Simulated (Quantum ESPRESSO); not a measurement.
# GaP (F-43m): phonons by level of theory

Wanted: the same phonon run on GaP (F-43m) at several levels.

Program: Quantum ESPRESSO 7.5. Level of theory: DFT LDA, scalar-relativistic, plane waves, PseudoDojo norm-conserving pseudopotentials. Results are calculated unless marked as measured.

**Measured values to reproduce.**

“Temperature dependence of the optical phonon reflection band in GaP” (2021, arxiv:2105.06662) quotes from earlier work for GaP, zinc blende (literature value (Ref. 21), 300 K): Raman mode (TO at Gamma) 367.3 cm⁻¹; infrared mode (TO at Gamma) 366.3 ± 0.3 cm⁻¹.

## Step 1: Set-up

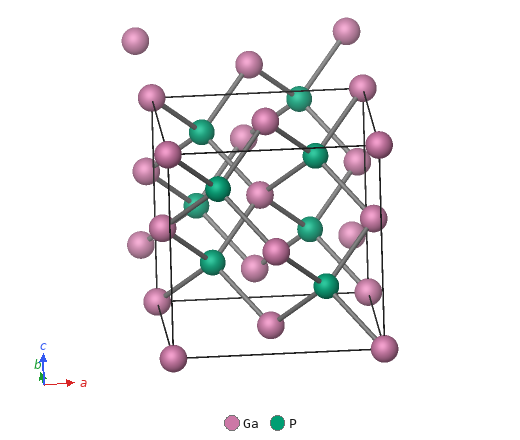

The starting structure, seen slightly off an axis (gallium pink, phosphorus teal). 1×2×1 cells are drawn. This picture shows the conventional cell, with its axes. Bonds to atoms that aren't drawn are left out. Some periodic images of atoms are drawn too.

## Step 2: A probe with smearing

A cheap run with smearing and empty bands tells whether the crystal has a gap, which decides between fixed occupations and smearing later on.

Input file probe.in:

```
&CONTROL
  calculation = 'scf'
  prefix      = 'x'
  outdir      = './tmp'
  pseudo_dir  = './pseudo'
  tprnfor     = .true.
  tstress     = .true.
  verbosity   = 'high'
/
&SYSTEM
  ibrav       = 0
  nat         = 2
  ntyp        = 2
  ecutwfc     = 80.0
  occupations = 'smearing'
  smearing    = 'gaussian'
  degauss     = 0.01
/
&ELECTRONS
  conv_thr         = 1.0d-07
  mixing_beta      = 0.7
  electron_maxstep = 100
/
ATOMIC_SPECIES
 Ga     69.7230  Ga.upf
 P      30.9738  P.upf
CELL_PARAMETERS angstrom
     0.000000000    2.725250000    2.725250000
     2.725250000    0.000000000    2.725250000
     2.725250000    2.725250000    0.000000000
ATOMIC_POSITIONS crystal
 Ga     0.000000000   0.000000000   0.000000000
 P      0.250000000   0.250000000   0.250000000
K_POINTS automatic
 6 6 6 0 0 0
```

Run with:

```bash
OMP_NUM_THREADS=1 mpirun -n 4 pw.x -nk 4 -in probe.in > probe.out
```

The log of the run:

```text
[banners, grids, parts of the stress and lines that vanish by symmetry left out]
Program PWSCF v.7.5
     Message from routine setup:
     using ibrav=0 with symmetry is DISCOURAGED, use correct ibrav instead
[...]
kinetic-energy cutoff     =      80.0000  Ry
     charge density cutoff     =     320.0000  Ry
     scf convergence threshold =      1.0E-07
[...]
Exchange-correlation= SLA  PW   NOGX NOGC
                           (   1   4   0   0   0   0   0)
[...]
24 Sym. Ops. (no inversion) found
[...]
(     0          1          0      )
                  (     0          0          1      )
[...]
( -0.0000000  1.0000000  0.0000000 )
                  ( -0.0000000  0.0000000  1.0000000 )
[...]
(     1          0         -1      )
                  (     0          0         -1      )
[...]
(  0.0000000  1.0000000 -0.0000000 )
[...]
(     1         -1          0      )
                  (     0         -1          0      )
[...]
(  0.0000000 -0.0000000  1.0000000 )
                  (  0.0000000 -1.0000000  0.0000000 )
[...]
number of k points=    16  Gaussian smearing, width (Ry)=  0.0100
[...]
End of self-consistent calculation
[...]
the Fermi energy is     8.2343 ev
!    total energy              =    -166.69658619 Ry
[...]
convergence has been achieved in   6 iterations
[...]
atom    1 type  1   force =     0.00000000   -0.00000000   -0.00000000
     atom    2 type  2   force =    -0.00000000    0.00000000    0.00000000
[...]
Total force =     0.000000     Total SCF correction =     0.000000
[...]
total   stress  (Ry/bohr**3)                   (kbar)     P=      -29.11
[...]
XML data file, charge density, pseudopotentials, collected wavefunctions

   JOB DONE.
```

It took 3.6 s on 4 MPI ranks of Arm Neoverse V1, shared host; 14 s of CPU time.

Read from the output:

```
volume per atom   : 20.24 Å³
pressure          : -2.911 GPa
gap on the k-mesh : 1.498 eV
```

A gap of 1.5 eV opens on this mesh, so the crystal is taken as an insulator; the start stands at -2.9 GPa.

## Step 3: Relaxation

The relaxation runs at a cutoff a fifth above that of the response, since stress converges more slowly with the basis than frequencies do. Forces and stress are brought to rest with tight thresholds.

Input file relax.in:

```
&CONTROL
  calculation   = 'vc-relax'
  prefix        = 'x'
  outdir        = './tmp'
  pseudo_dir    = './pseudo'
  tprnfor       = .true.
  tstress       = .true.
  forc_conv_thr = 2.0d-05
  etot_conv_thr = 1.0d-07
  nstep         = 40
/
&SYSTEM
  ibrav       = 0
  nat         = 2
  ntyp        = 2
  ecutwfc     = 96
  occupations = 'fixed'
  nbnd        = 11
/
&ELECTRONS
  conv_thr         = 1.0d-11
  mixing_beta      = 0.7
  electron_maxstep = 100
/
&IONS
/
&CELL
  press_conv_thr = 0.2
/
ATOMIC_SPECIES
 Ga     69.7230  Ga.upf
 P      30.9738  P.upf
CELL_PARAMETERS angstrom
     0.000000000    2.725250000    2.725250000
     2.725250000    0.000000000    2.725250000
     2.725250000    2.725250000    0.000000000
ATOMIC_POSITIONS crystal
 Ga     0.000000000   0.000000000   0.000000000
 P      0.250000000   0.250000000   0.250000000
K_POINTS automatic
 8 8 8 0 0 0
```

Run with:

```bash
OMP_NUM_THREADS=1 mpirun -n 4 pw.x -nk 4 -in relax.in > relax.out
```

The log of the run:

```text
[banners, grids, parts of the stress and lines that vanish by symmetry left out]
[banner, memory and clock lines left out]
Program PWSCF v.7.5

[...]
kinetic-energy cutoff     =      96.0000  Ry
     charge density cutoff     =     384.0000  Ry
     scf convergence threshold =      1.0E-11
[...]
energy convergence thresh.=      1.0E-07
     force convergence thresh. =      2.0E-05
     press convergence thresh. =      2.0E-01
     Exchange-correlation= SLA  PW   NOGX NOGC
                           (   1   4   0   0   0   0   0)
[...]
24 Sym. Ops. (no inversion) found
[...]
number of k points=    29
[...]
End of self-consistent calculation
[...]
highest occupied, lowest unoccupied level (ev):     7.3597    8.8595
!    total energy              =    -166.69775683 Ry
[...]
convergence has been achieved in  11 iterations
[...]
atom    1 type  1   force =     0.00000000   -0.00000000   -0.00000000
     atom    2 type  2   force =     0.00000000   -0.00000000   -0.00000000
     Total force =     0.000000     Total SCF correction =     0.000000
[...]
total   stress  (Ry/bohr**3)                   (kbar)     P=      -29.10
[...]
number of bfgs steps    =   0
[...]
CELL_PARAMETERS (angstrom)
[...]
ATOMIC_POSITIONS (crystal)
Ga              -0.0000000000       -0.0000000000        0.0000000000
P                0.2500000000        0.2500000000        0.2500000000
[...]
New effective cutoffs (rho, wfc):  386.36   96.94
[...]
End of self-consistent calculation
[...]
highest occupied, lowest unoccupied level (ev):     7.5559    9.0336
!    total energy              =    -166.69839488 Ry
[...]
convergence has been achieved in   7 iterations
[...]
atom    1 type  1   force =     0.00000000    0.00000000   -0.00000000
     atom    2 type  2   force =    -0.00000000   -0.00000000    0.00000000
     Total force =     0.000000     Total SCF correction =     0.000000
[...]
total   stress  (Ry/bohr**3)                   (kbar)     P=      -17.27
[...]
number of bfgs steps    =   1
[...]
CELL_PARAMETERS (angstrom)
[...]
ATOMIC_POSITIONS (crystal)
Ga              -0.0000000000       -0.0000000000        0.0000000000
P                0.2500000000        0.2500000000        0.2500000000
[...]
New effective cutoffs (rho, wfc):  391.89   98.32
[...]
End of self-consistent calculation
[...]
highest occupied, lowest unoccupied level (ev):     7.8428    9.2779
!    total energy              =    -166.69871299 Ry
[...]
convergence has been achieved in   9 iterations
[...]
atom    1 type  1   force =    -0.00000000   -0.00000000    0.00000000
     atom    2 type  2   force =     0.00000000   -0.00000000   -0.00000000
     Total force =     0.000000     Total SCF correction =     0.000000
[...]
total   stress  (Ry/bohr**3)                   (kbar)     P=        1.16
[...]
number of bfgs steps    =   2
[...]
CELL_PARAMETERS (angstrom)
[...]
ATOMIC_POSITIONS (crystal)
[...]
New effective cutoffs (rho, wfc):  391.54   98.24
[...]
End of self-consistent calculation
[...]
highest occupied, lowest unoccupied level (ev):     7.8248    9.2627
!    total energy              =    -166.69871431 Ry
[...]
convergence has been achieved in   7 iterations
[...]
atom    1 type  1   force =     0.00000000   -0.00000000    0.00000000
     atom    2 type  2   force =    -0.00000000    0.00000000   -0.00000000
     Total force =     0.000000     Total SCF correction =     0.000000
[...]
total   stress  (Ry/bohr**3)                   (kbar)     P=       -0.04
[...]
number of bfgs steps    =   3
[...]
small trust_radius: resetting bfgs history
[...]
CELL_PARAMETERS (angstrom)
[...]
ATOMIC_POSITIONS (crystal)
[...]
New effective cutoffs (rho, wfc):  391.55   98.24
[...]
End of self-consistent calculation
[...]
highest occupied, lowest unoccupied level (ev):     7.8251    9.2629
!    total energy              =    -166.69871431 Ry
[...]
convergence has been achieved in   4 iterations
[...]
atom    1 type  1   force =    -0.00000000   -0.00000000   -0.00000000
     atom    2 type  2   force =    -0.00000000    0.00000000   -0.00000000
     Total force =     0.000000     Total SCF correction =     0.000000
[...]
total   stress  (Ry/bohr**3)                   (kbar)     P=       -0.02
[...]
bfgs converged in   5 scf cycles and   4 bfgs steps
[...]
End of BFGS Geometry Optimization
     Final enthalpy           =    -166.6987143098 Ry
     File ./tmp/x.bfgs deleted, as requested
[...]
CELL_PARAMETERS (angstrom)
[...]
ATOMIC_POSITIONS (crystal)
Ga               0.0000000000        0.0000000000       -0.0000000000
P                0.2500000000        0.2500000000        0.2500000000
[...]
Final scf calculation at the relaxed structure.
[...]
kinetic-energy cutoff     =      96.0000  Ry
     charge density cutoff     =     384.0000  Ry
     scf convergence threshold =      1.0E-13
[...]
press convergence thresh. =      2.0E-01
     Exchange-correlation= SLA  PW   NOGX NOGC
                           (   1   4   0   0   0   0   0)
[...]
24 Sym. Ops. (no inversion) found
[...]
number of k points=    29
[...]
End of self-consistent calculation
[...]
highest occupied, lowest unoccupied level (ev):     7.8251    9.2629
!    total energy              =    -166.69871222 Ry
[...]
convergence has been achieved in  12 iterations
[...]
atom    1 type  1   force =    -0.00000000   -0.00000000   -0.00000000
     atom    2 type  2   force =     0.00000000    0.00000000    0.00000000
     Total force =     0.000000     Total SCF correction =     0.000000
[...]
total   stress  (Ry/bohr**3)                   (kbar)     P=       -0.02
[...]
XML data file, charge density, pseudopotentials, collected wavefunctions
```

Wall time 40 s (4 MPI ranks).

Relaxation path:

| step | energy less that of the first step (eV) | largest force (eV/Å) | pressure (GPa) | volume (Å³) |
| --- | --- | --- | --- | --- |
| 1 | 0.0000 | 0.0000 | -2.91 | 40.48 |
| 2 | -0.0087 | 0.0000 | -1.73 | 39.88 |
| 3 | -0.0130 | 0.0000 | 0.12 | 39.04 |
| 4 | -0.0130 | 0.0000 | 0.00 | 39.09 |
| 5 | -0.0130 | 0.0000 | 0.00 | 39.09 |
| 6 | -0.0130 | 0.0000 | 0.00 | 39.09 |

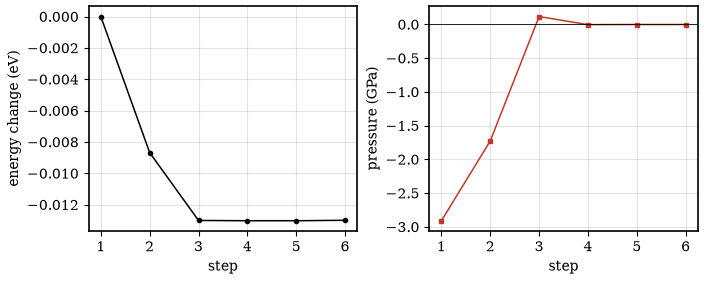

Energy and pressure along the relaxation.

| conventional cell, symmetrised | before | after | change |
| --- | --- | --- | --- |
| a (Å) | 5.451 | 5.387 | -1.2 % |
| b (Å) | 5.451 | 5.387 | -1.2 % |
| c (Å) | 5.451 | 5.387 | -1.2 % |
| volume (Å³/atom) | 20.24 | 19.55 | -3.4 % |

Final coordinates:

```
CELL_PARAMETERS angstrom
0.00000 2.69373 2.69373
2.69373 0.00000 2.69373
2.69373 2.69373 0.00000
ATOMIC_POSITIONS crystal
Ga 0.00000 0.00000 0.00000
P 0.25000 0.25000 0.25000
```

The last row of the table of steps is pw.x's closing run on a basis chosen anew for the final cell, so its energy can jump.

Numbers from this step:

```yaml
volume_per_atom: 19.55 Å³
pressure: -0.002 GPa
gap_on_the_k_mesh: 1.438 eV
```

The volume changes by -3.4 % from the cell with which this run began.

## Step 4: Ground state

Perturbation theory inherits every error of the wavefunctions, so the threshold is set near the limit of the arithmetic. With a gap, occupations are fixed, which also allows the response to an electric field.

Input file scf.in:

```
&CONTROL
  calculation = 'scf'
  prefix      = 'x'
  outdir      = './tmp'
  pseudo_dir  = './pseudo'
  tprnfor     = .true.
  tstress     = .true.
/
&SYSTEM
  ibrav       = 0
  nat         = 2
  ntyp        = 2
  ecutwfc     = 80.0
  occupations = 'fixed'
  nbnd        = 11
/
&ELECTRONS
  conv_thr         = 1.0d-12
  mixing_beta      = 0.7
  electron_maxstep = 100
/
ATOMIC_SPECIES
 Ga     69.7230  Ga.upf
 P      30.9738  P.upf
CELL_PARAMETERS angstrom
     0.000000000    2.693731026    2.693731026
     2.693731026    0.000000000    2.693731026
     2.693731026    2.693731026    0.000000000
ATOMIC_POSITIONS crystal
 Ga     0.000000000   0.000000000   0.000000000
 P      0.250000000   0.250000000   0.250000000
K_POINTS automatic
 8 8 8 0 0 0
```

Run with:

```bash
OMP_NUM_THREADS=1 mpirun -n 4 pw.x -nk 4 -in scf.in > scf.out
```

The log of the run:

```text
[banners, grids, parts of the stress and lines that vanish by symmetry left out]
[banner, memory and clock lines left out]
Program PWSCF v.7.5

[...]
kinetic-energy cutoff     =      80.0000  Ry
     charge density cutoff     =     320.0000  Ry
     scf convergence threshold =      1.0E-12
[...]
Exchange-correlation= SLA  PW   NOGX NOGC
                           (   1   4   0   0   0   0   0)
[...]
24 Sym. Ops. (no inversion) found
[...]
number of k points=    29
[...]
End of self-consistent calculation
[...]
highest occupied, lowest unoccupied level (ev):     7.8252    9.2629
!    total energy              =    -166.69867242 Ry
[...]
convergence has been achieved in  10 iterations
[...]
atom    1 type  1   force =     0.00000000   -0.00000000   -0.00000000
     atom    2 type  2   force =    -0.00000000    0.00000000    0.00000000
     Total force =     0.000000     Total SCF correction =     0.000000
[...]
total   stress  (Ry/bohr**3)                   (kbar)     P=       -0.29
[...]
XML data file, charge density, pseudopotentials, collected wavefunctions
```

It took 8.1 s on 4 MPI ranks; 32 s of CPU time.

This step gave:

```yaml
pressure: -0.02900 GPa
```

The cell stands at -0.029 GPa, close enough for phonons.

[end of part 1 of 4]

[Host names and launcher messages were left out of these logs when they were recorded.]

[Logs are printed without paths, hosts, clocks, repeated set-up lines and the standing remarks that a program may print on its own settings, such as how far it seeks lower states.]

[Hosts, paths, dates, database ids (printed as entryN), source tags and the programs' standing remarks are cut or masked in the printed files.]
